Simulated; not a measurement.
# GaH (triplet): one geometry, many settings at distance Ga1–H2 = 1.607 Å

What do other methods and options give for GaH (triplet) at this geometry, and how long do they take?

Computed with an electronic-structure code, Gaussian basis. Level: the settings change from run to run.

22 further runs of the same task are left out: 3 for a known fault of the program, 15 that didn't finish, 4 set aside as unsound or not needed.

## 1. What is computed

The geometry derives from a PBE0/def2-TZVP stationary point (not a proven minimum). One bond is set to the value named and the two fragments are kept rigid. No spin-orbit coupling is included. The filled d shell of Ga may be among the frozen orbitals whatever the setting's name suggests; the logs give the count.

2 atoms, charge 0, spin multiplicity 3.

Atoms are counted from 1 here; the program's logs count them from 0.

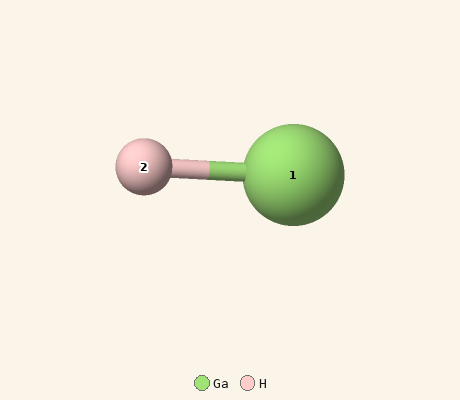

The geometry (gallium green, hydrogen pink); atoms are numbered from 1 in the order of the file.

## 2. HF/aug-cc-pVDZ

Input file in.yaml:

```yaml
crystal:
  periodic: [false, false, false]
  atoms:
    - {symbol: Ga, position_ang: [0.000000, 0.000000, 0.000000]}
    - {symbol: H, position_ang: [0.000000, 0.000000, 1.606800]}
basis:
  gaussian: {orbitals: aug-cc-pVDZ, fitting: {mean_field: def2-universal-jkfit}}
magnetization: {spin_polarized: true, initial_magnetization: 2}
hamiltonian: {xc: hf}
accuracy: high
output: {orbitals: {seedname: orbitals}}
```

Launch:

```sh
> dft run in.yaml --threads 1 --pin off --events-out ev --progress --plain --max-ram 2393MiB
```

Standard output:

```text
Functional definition: HF
  name "HF"
  cite "Fock, Z. Phys. 61, 126 (1930) doi:10.1007/BF01340294"
  parent pbe
  exchange = exact_x
  correlation = 0
284 factors; integrals over basis functions are off by at most 4.3e-1 eV
mean field evaluation 1: about -52346.3122 eV, gradient 5.1e0 eV
mean field evaluation 2: about -52346.7844 eV, gradient 2.3e0 eV
mean field evaluation 4: about -52346.9489 eV, gradient 5.0e-1 eV
mean field evaluation 8: about -52346.9645 eV, gradient 8.6e-9 eV
mean field -52346.96445489 eV, -1923.7154616705 hartree, gradient 8.6e-9 eV, S^2 2.014265; 0 other end points of the search recorded, 0 dependent functions left out
reference -52346.96445489 eV, -1923.7154616705 hartree; 17, 15 occupied and 28, 30 virtual orbitals, 284 factors
Total energy: -52346.96445489 eV, -1923.7154616705 hartree
```

Wall time 0.21 s (1 thread of Arm Neoverse V2, shared host).

From the report: ⟨S²⟩ of the determinant 2.014 (pure triplet: 2.00).

## 3. CASSCF(6,4)/def2-SVPD

Input file in.yaml:

```yaml
crystal:
  periodic: [false, false, false]
  atoms:
    - {symbol: Ga, position_ang: [0.000000, 0.000000, 0.000000]}
    - {symbol: H, position_ang: [0.000000, 0.000000, 1.606800]}
basis:
  gaussian: {orbitals: def2-SVPD}
magnetization: {spin_polarized: false, initial_magnetization: 2}
correlation: {active_space: {window: {electrons: 6, orbitals: 4}}}
output: {forces: true}
```

Launched as before.

Standard output, cut to the lines that bear on the results:

```text
Functional definition: HF
  name "HF"
  cite "Fock, Z. Phys. 61, 126 (1930) doi:10.1007/BF01340294"
  parent pbe
[...]
444 factors; integrals over basis functions are off by at most 1.2e-3 eV
[...]
mean field -52340.99879686 eV, -1923.4962277815 hartree, gradient 1.7e-6 eV, S^2 2.000000; 3 other end points of the search recorded, 0 dependent functions left out
reference -52340.99879686 eV, -1923.4962277815 hartree; 17, 15 occupied and 29, 31 virtual orbitals, 444 factors
state -52340.99914931 eV, -1923.4962407338 hartree
[...]
Total energy: -52340.99914931 eV, -1923.4962407338 hartree
Atom 0 at     0.000000     0.000000     0.000000 Å, force     0.000000    -0.000000     0.472923 eV/Å
Atom 1 at     0.000000     0.000000     1.606800 Å, force    -0.000000     0.000000    -0.472923 eV/Å
Dipole moment:    -0.000000     0.000000    -0.105694 e Å
```

It took 4 s on 1 thread of Arm Neoverse V2, shared host.

From the report: 16 determinants; active occupations 2.00, 2.00, 1.00, 1.00.

## 4. BCCD on ROHF/cc-pVTZ-DK

Input file in.yaml:

```yaml
crystal:
  periodic: [false, false, false]
  atoms:
    - {symbol: Ga, position_ang: [0.000000, 0.000000, 0.000000]}
    - {symbol: H, position_ang: [0.000000, 0.000000, 1.606800]}
basis:
  gaussian: {orbitals: cc-pVTZ-DK}
magnetization: {spin_polarized: false, initial_magnetization: 2}
correlation: {method: bccd, electrons: valence}
scf: {omitted_lower_state_checks: [cluster_reference]}
output: {forces: true}
```

Same command.

Standard output, cut to the lines that bear on the results:

```text
Functional definition: HF
  name "HF"
  cite "Fock, Z. Phys. 61, 126 (1930) doi:10.1007/BF01340294"
  parent pbe
[...]
358 factors; integrals over basis functions are off by at most 7.9e-4 eV
[...]
mean field -52863.59823548 eV, -1942.7014029201 hartree, gradient 1.8e-6 eV, S^2 2.000000; 3 other end points of the search recorded, 0 dependent functions left out
9 core orbitals not correlated: weight in the atoms' cores, before any rotation towards them, 1.000 or more for the frozen orbitals, at most 0.000 for the correlated occupied ones
reference -52863.59823548 eV, -1942.7014029201 hartree; 8, 6 occupied and 40, 42 virtual orbitals, 358 factors
second order -3.24461355 eV of doubles, -0.05119145 eV of singles
cycle   1  -3.36259412 eV  change   -6.5e-2 eV  update   7.3e-2
[...]
cycle  12  -3.62803083 eV  change    1.8e-6 eV  update   1.3e-6
[...]
Total energy: -52867.22626631 eV, -1942.8347305940 hartree
Relativity: scalar
Atom 0 at     0.000000     0.000000     0.000000 Å, force     0.000000    -0.000000     0.232901 eV/Å
Atom 1 at     0.000000     0.000000     1.606800 Å, force     0.000000    -0.000000    -0.232901 eV/Å
Dipole moment:     0.000000     0.000000    -0.054041 e Å
Checks for a lower state left out: cluster_reference
```

It took 4.4 s on 1 thread of Arm Neoverse V2, shared host.

From the report: correlation -3.6280 eV; largest double amplitude 0.06.

## 5. MP2 on ROHF/cc-pVTZ-DK

in.yaml: that of step 4 with these lines changed.

```diff
@@ -8,4 +8,4 @@
 magnetization: {spin_polarized: false, initial_magnetization: 2}
-correlation: {method: bccd, electrons: valence}
-scf: {omitted_lower_state_checks: [cluster_reference]}
+hamiltonian: {pseudopotentials: {relativity: none}}
+correlation: {method: mp2, electrons: valence}
 output: {forces: true}
```

The command is unchanged.

Standard output, cut to the lines that bear on the results:

```text
Functional definition: HF
  name "HF"
  cite "Fock, Z. Phys. 61, 126 (1930) doi:10.1007/BF01340294"
  parent pbe
[...]
361 factors; integrals over basis functions are off by at most 7.9e-4 eV
[...]
mean field -52048.37677968 eV, -1912.7425669965 hartree, gradient 3.2e-6 eV, S^2 2.000000; 3 other end points of the search recorded, 0 dependent functions left out
[...]
9 core orbitals not correlated: weight in the atoms' cores, before any rotation towards them, 1.000 or more for the frozen orbitals, at most 0.000 for the correlated occupied ones
reference -52048.37677968 eV, -1912.7425669965 hartree; 8, 6 occupied and 40, 42 virtual orbitals, 361 factors
second order -3.17508700 eV of doubles, -0.04290621 eV of singles
[...]
WARN: the results are in doubt because the basis set is contracted for relativity, which is off
Total energy: -52051.59477290 eV, -1912.8608260660 hartree
Atom 0 at     0.000000     0.000000     0.000000 Å, force     0.000000    -0.000000     0.546072 eV/Å
Atom 1 at     0.000000     0.000000     1.606800 Å, force    -0.000000     0.000000    -0.546072 eV/Å
Dipole moment:     0.000000    -0.000000    -0.086575 e Å
In doubt: the basis set is contracted for relativity, which is off
```

It took 0.99 s on 1 thread of Arm Neoverse V2, shared host.

Mind the lines of doubt at the end of the log.

## 6. BCCD(T)/def2-SVP

Input file in.yaml:

```yaml
crystal:
  periodic: [false, false, false]
  atoms:
    - {symbol: Ga, position_ang: [0.000000, 0.000000, 0.000000]}
    - {symbol: H, position_ang: [0.000000, 0.000000, 1.606800]}
basis:
  gaussian: {orbitals: def2-SVP, fitting: {mean_field: def2-universal-jkfit}}
magnetization: {spin_polarized: true, initial_magnetization: 2}
hamiltonian: {xc: {name: B3LYP}}
correlation: {method: bccd_t, electrons: all}
scf: {lower_state_search: light}
```

Same command.

Standard output, cut to the lines that bear on the results:

```text
Functional definition: B3LYP
  name "B3LYP"
  cite "Stephens, Devlin, Chabalowski & Frisch, J. Phys. Chem. 98, 11623 (1994) doi:10.1021/j100096a001"
  cite "Becke, Phys. Rev. A 38, 3098 (1988) doi:10.1103/PhysRevA.38.3098"
  cite "Lee, Yang & Parr, Phys. Rev. B 37, 785 (1988) doi:10.1103/PhysRevB.37.785"
  cite "Vosko, Wilk & Nusair, Can. J. Phys. 58, 1200 (1980) doi:10.1139/p80-159"
[...]
284 factors; integrals over basis functions are off by at most 4.2e-1 eV
[...]
mean field -52385.82474765 eV, -1925.1435510888 hartree, gradient 3.7e-6 eV, S^2 2.004906; 2 other end points of the search recorded, 0 dependent functions left out
reference -52340.62137092 eV, -1923.4823576340 hartree; 17, 15 occupied and 20, 22 virtual orbitals, 284 factors
second order -6.30469784 eV of doubles, -0.35307808 eV of singles
cycle   1  -5.60632197 eV  change     1.0e0 eV  update   9.8e-2
[...]
cycle  10  -6.10217821 eV  change    3.7e-5 eV  update   1.7e-5
perturbative correction -0.27378301 eV, -0.0100613401 hartree
Total energy: -52346.99733214 eV, -1923.7166698871 hartree
```

Run time: 2.3 s. Hardware: 1 thread of Arm Neoverse V2, shared host.

From the report: ⟨S²⟩ of the determinant 2.005 (pure triplet: 2.00); correlation -6.3760 eV; largest double amplitude 0.07.

## 7. CCSDT on UHF/cc-pVDZ

Input file in.yaml:

```yaml
crystal:
  periodic: [false, false, false]
  atoms:
    - {symbol: Ga, position_ang: [0.000000, 0.000000, 0.000000]}
    - {symbol: H, position_ang: [0.000000, 0.000000, 1.606800]}
basis:
  gaussian: {orbitals: cc-pVDZ}
magnetization: {spin_polarized: true, initial_magnetization: 2}
hamiltonian: {pseudopotentials: {relativity: scalar}}
correlation: {method: ccsdt, electrons: all}
```

Same command.

Standard output, cut to the lines that bear on the results:

```text
Functional definition: HF
  name "HF"
  cite "Fock, Z. Phys. 61, 126 (1930) doi:10.1007/BF01340294"
  parent pbe
[...]
599 factors; integrals over basis functions are off by at most 1.3e-7 eV
[...]
mean field -52756.09059504 eV, -1938.7505700052 hartree, gradient 7.7e-6 eV, S^2 2.015351; 2 other end points of the search recorded, 0 dependent functions left out
reference -52756.09059504 eV, -1938.7505700052 hartree; 17, 15 occupied and 15, 17 virtual orbitals, 599 factors
second order -1.56799785 eV of doubles, -0.00000000 eV of singles
cycle   1  -1.78796027 eV  change   -2.2e-1 eV  update   5.9e-2
[...]
cycle  12  -2.04465913 eV  change    2.0e-6 eV  update   3.3e-6
Total energy: -52758.13525417 eV, -1938.8257098422 hartree
Relativity: scalar
```

It took 17 s on 1 thread of Arm Neoverse V2, shared host; peak memory 0.44 GiB.

From the report: ⟨S²⟩ of the determinant 2.015 (pure triplet: 2.00); correlation -2.0447 eV; T1 0.009; largest double amplitude 0.07.

## 8. All runs side by side

 † marks a result that the program doubts.

| level | correlated | functions | energy (eV) | time |
| --- | --- | --- | --- | --- |
| HF/aug-cc-pVDZ |  | 45 | -52346.9645 | 0.21 s |
| CASSCF(6,4)/def2-SVPD |  | 46 | -52340.9991 | 4 s |
| BCCD on ROHF/cc-pVTZ-DK | valence | 57 | -52867.2263 | 4.4 s |
| MP2 on ROHF/cc-pVTZ-DK † | valence | 57 | -52051.5948 | 0.99 s |
| BCCD(T)/def2-SVP (on B3LYP orbitals) | all | 37 | -52346.9973 | 2.3 s |
| CCSDT on UHF/cc-pVDZ (relativity set) | all | 32 | -52758.1353 | 17 s |

## 9. Summary of results

| quantity | value |
| --- | --- |
| runs | 6 |
| quickest | HF/aug-cc-pVDZ, 0.21 s |
| slowest | CCSDT on UHF/cc-pVDZ (relativity set), 17 s |

Total energies in different bases, with other cores or another treatment of relativity can't be set against each other. CCSDT on UHF/cc-pVDZ (relativity set) took 81 times as long as HF/aug-cc-pVDZ; the jobs differ in more than the method.
